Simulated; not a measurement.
**Run report: C$_{7}$Ge (charge +1), geometry relaxation**

- system: C$_{7}$Ge, charge +1, multiplicity 2
- method: UKS PBE-D4/def2-SVP

The geometry: GFN2-xTB start. Figures and captions count atoms from 1; the log counts them from 0 in places.

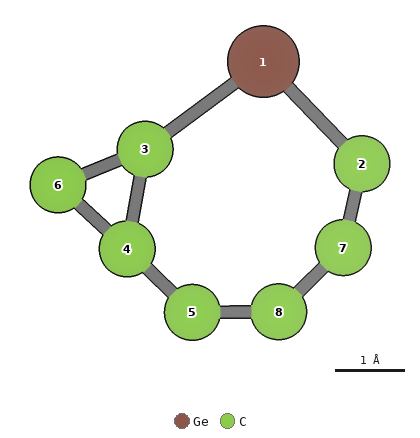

**Figure 1.** The starting structure (ball-and-stick view, seen on its broad side; atoms are numbered from 1 in the order of the input). Sticks mark near contacts. Bond lengths as drawn: C–C 1.25 to 1.48 Å and C–Ge 2.08 to 2.15 Å.

Input:
```yaml
crystal:
  periodic: [false, false, false]
  atoms:
    - {symbol: Ge, position_ang: [0.577500, 1.340480, -1.709430]}
    - {symbol: C, position_ang: [-0.723830, -0.245120, -2.025760]}
    - {symbol: C, position_ang: [0.899500, 1.033720, 0.393090]}
    - {symbol: C, position_ang: [0.433960, 0.082350, 1.419880]}
    - {symbol: C, position_ang: [-0.399710, -0.925000, 1.176540]}
    - {symbol: C, position_ang: [1.298380, 1.117120, 1.705640]}
    - {symbol: C, position_ang: [-1.081070, -1.033390, -1.120730]}
    - {symbol: C, position_ang: [-1.004730, -1.370170, 0.160770]}
basis:
  gaussian: {orbitals: def2-SVP}
total_charge: 1
magnetization: {spin_polarized: true, initial_magnetization: 1}
hamiltonian: {xc: pbe, dispersion: d4}
scf: {lower_state_search: "off"}
output: {orbitals: {seedname: orbitals}}
relax: {f_tol: 0.02, max_steps: 100}
```

Machine: 4 threads of Arm Neoverse V2, 23 GiB of memory available, shared host.

Command:
```bash
dft run in.yaml --threads 4 --pin off --events-out ev --progress --plain --max-ram 4787MiB
```

What the program printed:
```
Functional definition: PBE
  name "PBE"
  cite "Perdew, Burke & Ernzerhof, Phys. Rev. Lett. 77, 3865 (1996) doi:10.1103/PhysRevLett.77.3865"
  parent pbe
  parameter kappa = 0.804
  parameter beta = 0.06672455060314922
  exchange = pbe_x(kappa = kappa, mu = beta*pi^2/3)
  correlation = pbe_c(beta = beta)
these checks for a lower state are left out or cut short: stability, starts, cluster_reference, orbital_swaps, neighbouring_geometries, increment
1457 factors; their error is unknown
mean field evaluation 1: about -63684.1113 eV, gradient 7.1e1 eV
mean field evaluation 2: about -62945.2134 eV, gradient 3.1e2 eV
mean field evaluation 4: about -63721.7517 eV, gradient 3.4e1 eV
mean field evaluation 8: about -63728.5158 eV, gradient 8.5e0 eV
mean field evaluation 16: about -63728.8474 eV, gradient 1.9e-1 eV
mean field evaluation 32: about -63728.8476 eV, gradient 7.3e-5 eV
mean field -63728.84761595 eV, -2341.9919529218 hartree, gradient 6.0e-6 eV, S^2 0.779078; 0 other end points of the search recorded, 0 dependent functions left out
the calculation of the forces begins
reference -63728.84764539 eV, -2341.9919540036 hartree; 37, 36 occupied and 93, 94 virtual orbitals, 1457 factors
relax step   1: F+E_penalty+E_count = -63729.17505351 eV  Δ(F+E_penalty+E_count) = +0.000e0 eV  max|allowed force component| = 1.386e0 eV/Å  Δτ_max = 0.0000 Å  (33 SCF iters, accepted)
these checks for a lower state are left out or cut short: stability, starts, cluster_reference, orbital_swaps, neighbouring_geometries, increment
1457 factors; their error is unknown
mean field -63728.92591987 eV, -2341.9948305377 hartree, gradient 2.0e-6 eV, S^2 0.783376; 0 other end points of the search recorded, 0 dependent functions left out
the calculation of the forces begins
reference -63728.92594944 eV, -2341.9948316243 hartree; 37, 36 occupied and 93, 94 virtual orbitals, 1457 factors
relax step   2: F+E_penalty+E_count = -63729.25199708 eV  Δ(F+E_penalty+E_count) = -7.694e-2 eV  max|allowed force component| = 4.147e-1 eV/Å  Δτ_max = 0.0522 Å  (31 SCF iters, accepted)
these checks for a lower state are left out or cut short: stability, starts, cluster_reference, orbital_swaps, neighbouring_geometries, increment
1457 factors; their error is unknown
mean field -63728.94137237 eV, -2341.9953984068 hartree, gradient 2.8e-6 eV, S^2 0.786024; 0 other end points of the search recorded, 0 dependent functions left out
the calculation of the forces begins
reference -63728.94140197 eV, -2341.9953994944 hartree; 37, 36 occupied and 93, 94 virtual orbitals, 1457 factors
relax step   3: F+E_penalty+E_count = -63729.26796150 eV  Δ(F+E_penalty+E_count) = -1.596e-2 eV  max|allowed force component| = 3.346e-1 eV/Å  Δτ_max = 0.0388 Å  (30 SCF iters, accepted)
these checks for a lower state are left out or cut short: stability, starts, cluster_reference, orbital_swaps, neighbouring_geometries, increment
1457 factors; their error is unknown
mean field -63728.94536741 eV, -2341.9955452216 hartree, gradient 1.7e-6 eV, S^2 0.786572; 0 other end points of the search recorded, 0 dependent functions left out
the calculation of the forces begins
reference -63728.94539705 eV, -2341.9955463108 hartree; 37, 36 occupied and 93, 94 virtual orbitals, 1457 factors
relax step   4: F+E_penalty+E_count = -63729.27244399 eV  Δ(F+E_penalty+E_count) = -4.482e-3 eV  max|allowed force component| = 2.658e-1 eV/Å  Δτ_max = 0.0204 Å  (31 SCF iters, accepted)
these checks for a lower state are left out or cut short: stability, starts, cluster_reference, orbital_swaps, neighbouring_geometries, increment
1457 factors; their error is unknown
mean field evaluation 64: about -63728.9479 eV, gradient 1.5e-3 eV
mean field -63728.94791850 eV, -2341.9956389724 hartree, gradient 2.3e-6 eV, S^2 0.785978; 0 other end points of the search recorded, 0 dependent functions left out
the calculation of the forces begins
reference -63728.94794814 eV, -2341.9956400618 hartree; 37, 36 occupied and 93, 94 virtual orbitals, 1457 factors
relax step   5: F+E_penalty+E_count = -63729.27533555 eV  Δ(F+E_penalty+E_count) = -2.892e-3 eV  max|allowed force component| = 1.343e-1 eV/Å  Δτ_max = 0.0142 Å  (33 SCF iters, accepted)
these checks for a lower state are left out or cut short: stability, starts, cluster_reference, orbital_swaps, neighbouring_geometries, increment
1457 factors; their error is unknown
mean field -63728.95049983 eV, -2341.9957338345 hartree, gradient 1.8e-6 eV, S^2 0.785651; 0 other end points of the search recorded, 0 dependent functions left out
the calculation of the forces begins
reference -63728.95052952 eV, -2341.9957349257 hartree; 37, 36 occupied and 93, 94 virtual orbitals, 1457 factors
relax step   6: F+E_penalty+E_count = -63729.27812477 eV  Δ(F+E_penalty+E_count) = -2.789e-3 eV  max|allowed force component| = 7.095e-2 eV/Å  Δτ_max = 0.0159 Å  (32 SCF iters, accepted)
these checks for a lower state are left out or cut short: stability, starts, cluster_reference, orbital_swaps, neighbouring_geometries, increment
1457 factors; their error is unknown
mean field -63728.95079573 eV, -2341.9957447089 hartree, gradient 1.3e-6 eV, S^2 0.782711; 0 other end points of the search recorded, 0 dependent functions left out
the calculation of the forces begins
reference -63728.95082546 eV, -2341.9957458014 hartree; 37, 36 occupied and 93, 94 virtual orbitals, 1457 factors
relax step   7: F+E_penalty+E_count = -63729.27819257 eV  Δ(F+E_penalty+E_count) = -6.780e-5 eV  max|allowed force component| = 2.194e-1 eV/Å  Δτ_max = 0.0115 Å  (33 SCF iters, accepted)
these checks for a lower state are left out or cut short: stability, starts, cluster_reference, orbital_swaps, neighbouring_geometries, increment
1457 factors; their error is unknown
mean field -63728.95128152 eV, -2341.9957625614 hartree, gradient 2.9e-6 eV, S^2 0.783905; 0 other end points of the search recorded, 0 dependent functions left out
the calculation of the forces begins
reference -63728.95131124 eV, -2341.9957636533 hartree; 37, 36 occupied and 93, 94 virtual orbitals, 1457 factors
relax step   8: F+E_penalty+E_count = -63729.27881822 eV  Δ(F+E_penalty+E_count) = -6.256e-4 eV  max|allowed force component| = 6.924e-2 eV/Å  Δτ_max = 0.0058 Å  (34 SCF iters, accepted)
these checks for a lower state are left out or cut short: stability, starts, cluster_reference, orbital_swaps, neighbouring_geometries, increment
1457 factors; their error is unknown
mean field -63728.95139770 eV, -2341.9957668306 hartree, gradient 2.1e-6 eV, S^2 0.783816; 0 other end points of the search recorded, 0 dependent functions left out
the calculation of the forces begins
reference -63728.95142741 eV, -2341.9957679225 hartree; 37, 36 occupied and 93, 94 virtual orbitals, 1457 factors
relax step   9: F+E_penalty+E_count = -63729.27884228 eV  Δ(F+E_penalty+E_count) = -2.407e-5 eV  max|allowed force component| = 4.288e-2 eV/Å  Δτ_max = 0.0032 Å  (33 SCF iters, accepted)
these checks for a lower state are left out or cut short: stability, starts, cluster_reference, orbital_swaps, neighbouring_geometries, increment
1457 factors; their error is unknown
mean field evaluation 96: about -63729.0452 eV, gradient 6.9e-4 eV
mean field -63728.95145388 eV, -2341.9957688954 hartree, gradient 2.6e-6 eV, S^2 0.783598; 0 other end points of the search recorded, 0 dependent functions left out
the calculation of the forces begins
reference -63728.95148359 eV, -2341.9957699872 hartree; 37, 36 occupied and 93, 94 virtual orbitals, 1457 factors
relax step  10: F+E_penalty+E_count = -63729.27896121 eV  Δ(F+E_penalty+E_count) = -1.189e-4 eV  max|allowed force component| = 2.627e-2 eV/Å  Δτ_max = 0.0031 Å  (32 SCF iters, accepted)
these checks for a lower state are left out or cut short: stability, starts, cluster_reference, orbital_swaps, neighbouring_geometries, increment
1457 factors; their error is unknown
mean field -63728.95145408 eV, -2341.9957689026 hartree, gradient 2.1e-6 eV, S^2 0.783462; 0 other end points of the search recorded, 0 dependent functions left out
the calculation of the forces begins
reference -63728.95148379 eV, -2341.9957699946 hartree; 37, 36 occupied and 93, 94 virtual orbitals, 1457 factors
relax step  11: F+E_penalty+E_count = -63729.27898259 eV  Δ(F+E_penalty+E_count) = -2.138e-5 eV  max|allowed force component| = 4.385e-3 eV/Å  Δτ_max = 0.0012 Å  (22 SCF iters, accepted)
```

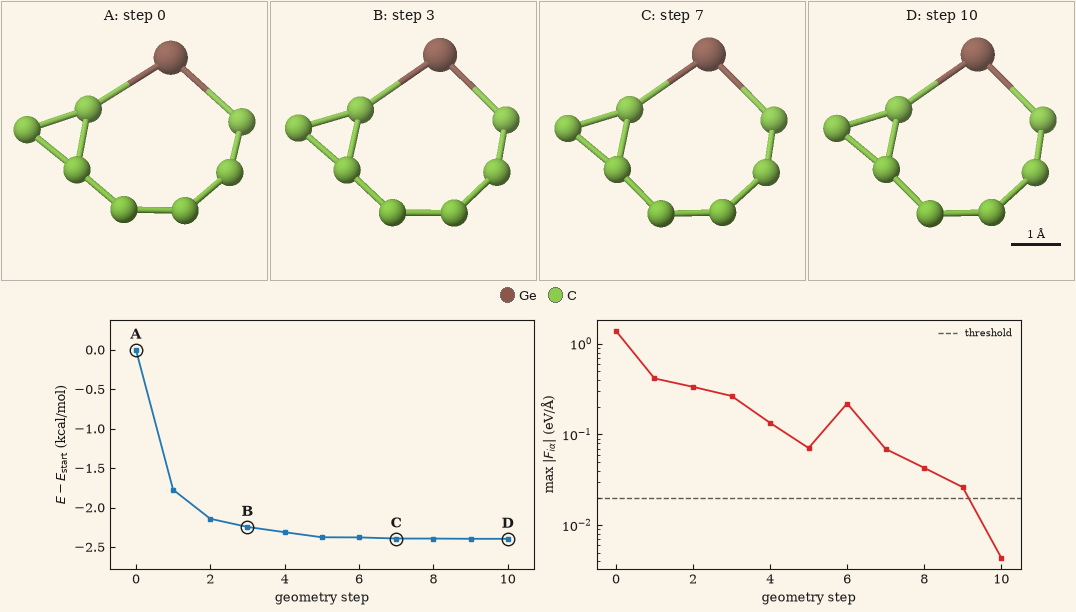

**Figure 2.** Frames of the relaxation (ball-and-stick view, seen at a tilt) above the curves, on which the letters mark them (the first geometry is step 0 here and step 1 in the log).

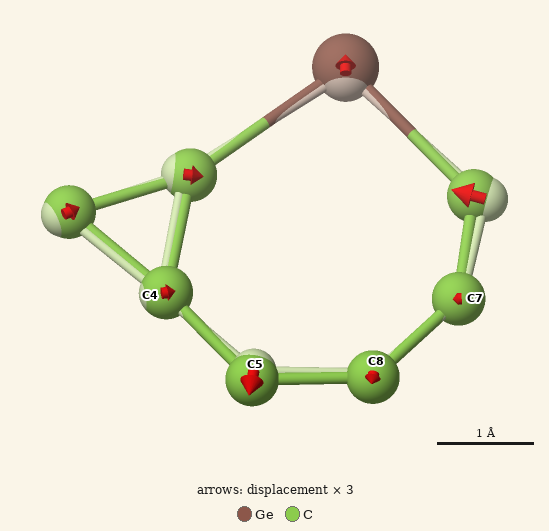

**Figure 3.** Start (faint) and end (solid) with the displacements as red arrows, magnified 3 times (ball-and-stick view, seen at a tilt). The two geometries are laid on each other by the best rigid fit. The largest move after the best rigid fit is that of C2, 0.13 Å. By element the largest moves are C 0.13 Å, Ge 0.08 Å. Among the contacts that change: Ge1–C2 2.075 → 2.025 Å, C4–C5 1.330 → 1.364 Å, C2–C7 1.252 → 1.271 Å, C7–C8 1.327 → 1.342 Å. Among the angles that change: C4–C5–C8 135.6° → 127.7°, Ge1–C2–C7 123.3° → 131.0°, C2–Ge1–C3 97.7° → 91.5°. Over 10 geometry steps the energy falls by 2.40 kcal/mol. Largest force component: 1.4 eV/Å at the start, 0.0044 eV/Å at the end. (Atoms are counted from 1 in the order of the input.)

```
Total energy: -63729.27901230 eV, -2342.0078064454 hartree
Atom 0 at     0.608402     1.394805    -1.753925 Å, force     0.002752     0.003627    -0.000027 eV/Å
Atom 1 at    -0.649946    -0.179959    -1.948491 Å, force    -0.002878    -0.004103     0.001098 eV/Å
Atom 2 at     0.859759     1.007279     0.339995 Å, force     0.001203     0.000770     0.001803 eV/Å
Atom 3 at     0.415243     0.071284     1.374314 Å, force    -0.003124    -0.003066    -0.002478 eV/Å
Atom 4 at    -0.429807    -0.991420     1.247714 Å, force    -0.002217    -0.002326    -0.001608 eV/Å
Atom 5 at     1.284196     1.118350     1.641806 Å, force     0.003278     0.004385    -0.000226 eV/Å
Atom 6 at    -1.068991    -1.021861    -1.094147 Å, force     0.000870     0.000220     0.002901 eV/Å
Atom 7 at    -1.018857    -1.398488     0.192733 Å, force     0.000117     0.000492    -0.001465 eV/Å
Dipole moment:    -0.039928    -0.088706     0.104565 e Å
Checks for a lower state left out: stability, starts, cluster_reference, orbital_swaps, neighbouring_geometries, increment
```

Trajectory as extended XYZ (Å, eV, eV/Å), 11 frames, from step=1 to step=11:
```
8
Properties=species:S:1:pos:R:3:forces:R:3 step=1 energy=-63729.17505
Ge    0.5775    1.3405   -1.7094   -0.1032  -0.0213  -0.3399
C    -0.7238   -0.2451   -2.0258    0.7691   1.3857  -1.1157
C     0.8995    1.0337    0.3931   -0.0332  -0.1084   0.2466
C     0.4340    0.0824    1.4199    0.3187   0.4330  -0.0692
C    -0.3997   -0.9250    1.1765   -0.3356  -0.7000   0.7510
C     1.2984    1.1171    1.7056    0.2598   0.3872  -0.1506
C    -1.0811   -1.0334   -1.1207   -0.4870  -0.7964   0.4819
C    -1.0047   -1.3702    0.1608   -0.3885  -0.5799   0.1959
8
Properties=species:S:1:pos:R:3:forces:R:3 step=2 energy=-63729.25200
Ge    0.5954    1.3746   -1.7446   -0.1454  -0.1817  -0.0189
C    -0.6904   -0.2123   -2.0059    0.1972   0.2235   0.0773
C     0.8724    1.0137    0.3726    0.0326  -0.0095   0.1350
C     0.4294    0.0728    1.4225    0.1424   0.2859  -0.2674
C    -0.4113   -0.9527    1.2069   -0.1547  -0.3442   0.4147
C     1.2967    1.1230    1.6732    0.0611   0.1080  -0.0814
C    -1.0737   -1.0263   -1.1057    0.0238   0.0950  -0.1347
C    -1.0186   -1.3928    0.1809   -0.1570  -0.1769  -0.1245
8
Properties=species:S:1:pos:R:3:forces:R:3 step=3 energy=-63729.26796
Ge    0.5983    1.3798   -1.7505   -0.0230  -0.0321   0.0069
C    -0.6675   -0.1902   -1.9835   -0.0466  -0.1404   0.2251
C     0.8623    1.0047    0.3573   -0.0037  -0.0307   0.0721
C     0.4254    0.0705    1.4150    0.0072   0.1240  -0.3346
C    -0.4196   -0.9698    1.2216   -0.0390  -0.0953   0.1393
C     1.2940    1.1284    1.6511   -0.0199  -0.0452   0.0567
C    -1.0661   -1.0170   -1.0983    0.0941   0.1713  -0.1235
C    -1.0268   -1.4064    0.1872    0.0311   0.0485  -0.0420
8
Properties=species:S:1:pos:R:3:forces:R:3 step=4 energy=-63729.27244
Ge    0.6016    1.3850   -1.7539    0.0069   0.0037   0.0161
C    -0.6576   -0.1826   -1.9675   -0.0467  -0.0980   0.1060
C     0.8590    1.0030    0.3492   -0.0090  -0.0214   0.0269
C     0.4215    0.0694    1.4035   -0.0017   0.0874  -0.2658
C    -0.4236   -0.9770    1.2270    0.0022  -0.0366   0.1223
C     1.2902    1.1267    1.6426   -0.0155  -0.0529   0.0966
C    -1.0616   -1.0127   -1.0919    0.0254   0.0580  -0.0679
C    -1.0296   -1.4118    0.1910    0.0385   0.0598  -0.0341
8
Properties=species:S:1:pos:R:3:forces:R:3 step=5 energy=-63729.27534
Ge    0.6091    1.3917   -1.7445   -0.0572  -0.0557  -0.0543
C    -0.6567   -0.1840   -1.9605    0.0045  -0.0345   0.1158
C     0.8590    1.0050    0.3437    0.0152  -0.0015   0.0612
C     0.4193    0.0712    1.3897    0.0188   0.0703  -0.1343
C    -0.4248   -0.9797    1.2307   -0.0150  -0.0545   0.1056
C     1.2889    1.1257    1.6401   -0.0292  -0.0504   0.0362
C    -1.0664   -1.0191   -1.0917    0.0331   0.0710  -0.0778
C    -1.0285   -1.4109    0.1925    0.0297   0.0554  -0.0523
8
Properties=species:S:1:pos:R:3:forces:R:3 step=6 energy=-63729.27812
Ge    0.6080    1.3924   -1.7503   -0.0004   0.0097  -0.0288
C    -0.6507   -0.1802   -1.9493    0.0078   0.0133  -0.0078
C     0.8614    1.0090    0.3414    0.0055   0.0057   0.0035
C     0.4159    0.0720    1.3742    0.0374   0.0388   0.0309
C    -0.4277   -0.9859    1.2384   -0.0595  -0.0709  -0.0216
C     1.2858    1.1207    1.6423   -0.0231  -0.0267  -0.0110
C    -1.0659   -1.0188   -1.0905   -0.0225  -0.0347   0.0114
C    -1.0268   -1.4095    0.1937    0.0547   0.0648   0.0235
8
Properties=species:S:1:pos:R:3:forces:R:3 step=7 energy=-63729.27819
Ge    0.6077    1.3940   -1.7540   -0.0006   0.0000  -0.0027
C    -0.6503   -0.1809   -1.9477   -0.0013  -0.0021   0.0024
C     0.8620    1.0093    0.3427   -0.0089   0.0137  -0.0742
C     0.4175    0.0743    1.3741   -0.1726  -0.2194  -0.0191
C    -0.4299   -0.9904    1.2439    0.1167   0.1155   0.1099
C     1.2847    1.1182    1.6446    0.0826   0.0887   0.0569
C    -1.0716   -1.0245   -1.0965    0.0153  -0.0042   0.0701
C    -1.0202   -1.4001    0.1929   -0.0311   0.0079  -0.1433
8
Properties=species:S:1:pos:R:3:forces:R:3 step=8 energy=-63729.27882
Ge    0.6079    1.3947   -1.7555    0.0129   0.0121   0.0140
C    -0.6496   -0.1794   -1.9485   -0.0079  -0.0066  -0.0109
C     0.8597    1.0071    0.3399   -0.0122  -0.0078  -0.0238
C     0.4144    0.0700    1.3749    0.0509   0.0666   0.0001
C    -0.4295   -0.9916    1.2494   -0.0692  -0.0670  -0.0692
C     1.2834    1.1176    1.6410    0.0096   0.0035   0.0268
C    -1.0681   -1.0209   -1.0936   -0.0035  -0.0026  -0.0059
C    -1.0182   -1.3976    0.1925    0.0194   0.0019   0.0689
8
Properties=species:S:1:pos:R:3:forces:R:3 step=9 energy=-63729.27884
Ge    0.6084    1.3958   -1.7561   -0.0096  -0.0193   0.0183
C    -0.6511   -0.1805   -1.9512    0.0235   0.0354  -0.0135
C     0.8593    1.0061    0.3403    0.0008   0.0137  -0.0334
C     0.4146    0.0703    1.3749    0.0181   0.0190   0.0122
C    -0.4299   -0.9922    1.2500   -0.0333  -0.0289  -0.0429
C     1.2834    1.1176    1.6415    0.0092   0.0057   0.0176
C    -1.0667   -1.0193   -1.0928   -0.0204  -0.0321   0.0155
C    -1.0182   -1.3978    0.1934    0.0117   0.0066   0.0261
8
Properties=species:S:1:pos:R:3:forces:R:3 step=10 energy=-63729.27896
Ge    0.6081    1.3943   -1.7535    0.0035   0.0062  -0.0049
C    -0.6505   -0.1803   -1.9495   -0.0053  -0.0116   0.0142
C     0.8605    1.0081    0.3403   -0.0057  -0.0123   0.0144
C     0.4152    0.0713    1.3741    0.0027   0.0043  -0.0015
C    -0.4300   -0.9916    1.2474    0.0158   0.0169   0.0108
C     1.2845    1.1185    1.6424   -0.0100  -0.0099  -0.0099
C    -1.0686   -1.0216   -1.0937    0.0015   0.0110  -0.0263
C    -1.0191   -1.3988    0.1926   -0.0025  -0.0046   0.0033
8
Properties=species:S:1:pos:R:3:forces:R:3 step=11 energy=-63729.27898
Ge    0.6084    1.3948   -1.7539    0.0028   0.0036   0.0000
C    -0.6499   -0.1800   -1.9485   -0.0029  -0.0041   0.0011
C     0.8598    1.0073    0.3400    0.0012   0.0008   0.0018
C     0.4152    0.0713    1.3743   -0.0031  -0.0031  -0.0025
C    -0.4298   -0.9914    1.2477   -0.0022  -0.0023  -0.0016
C     1.2842    1.1183    1.6418    0.0033   0.0044  -0.0002
C    -1.0690   -1.0219   -1.0941    0.0009   0.0002   0.0029
C    -1.0189   -1.3985    0.1927    0.0001   0.0005  -0.0015
```

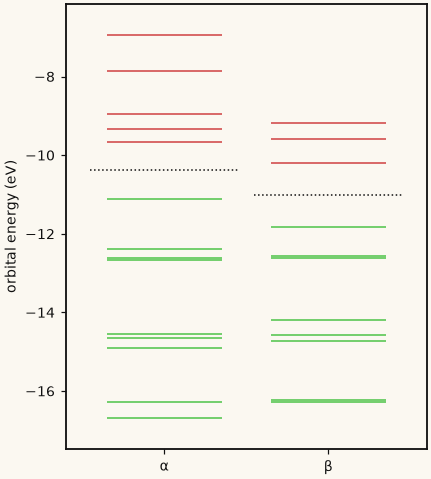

**Figure 4.** Orbital energies near the frontier for α and β spins; the dotted line parts filled from empty levels, and levels within 0.02 eV of each other stand side by side. α: highest filled −11.12 eV, lowest empty −9.65 eV, 1.47 eV apart; β: highest filled −11.82 eV, lowest empty −10.19 eV, 1.63 eV apart.

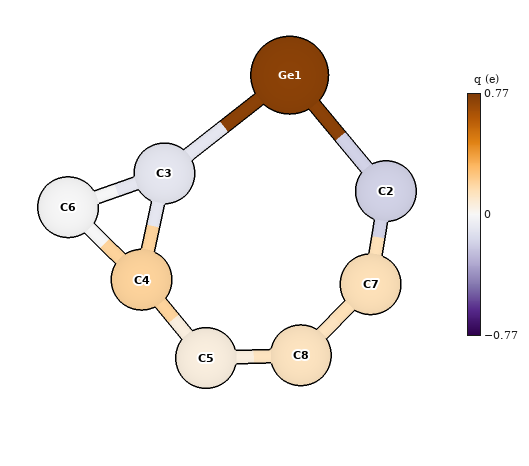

**Figure 5.** Mulliken charges, as the colour of each atom (ball-and-stick view, seen on its broad side; atoms are numbered from 1 in the order of the input; Mulliken charges depend strongly on the basis). By element: Ge +0.73 and C −0.18 to +0.20 e.

Key numbers:

- outcome: converged
- total energy: −63729.2790 eV
- mean-field energy: −63728.9515 eV
- dispersion energy: −0.3275 eV
- ⟨S²⟩: 0.783
- HOMO (either spin): −11.12 eV
- LUMO (either spin): −10.19 eV
- largest force (length of the vector) at the end: 0.005 eV/Å
- wall time: 19 s (CPU time 71 s)
- peak memory: 0.2 GiB
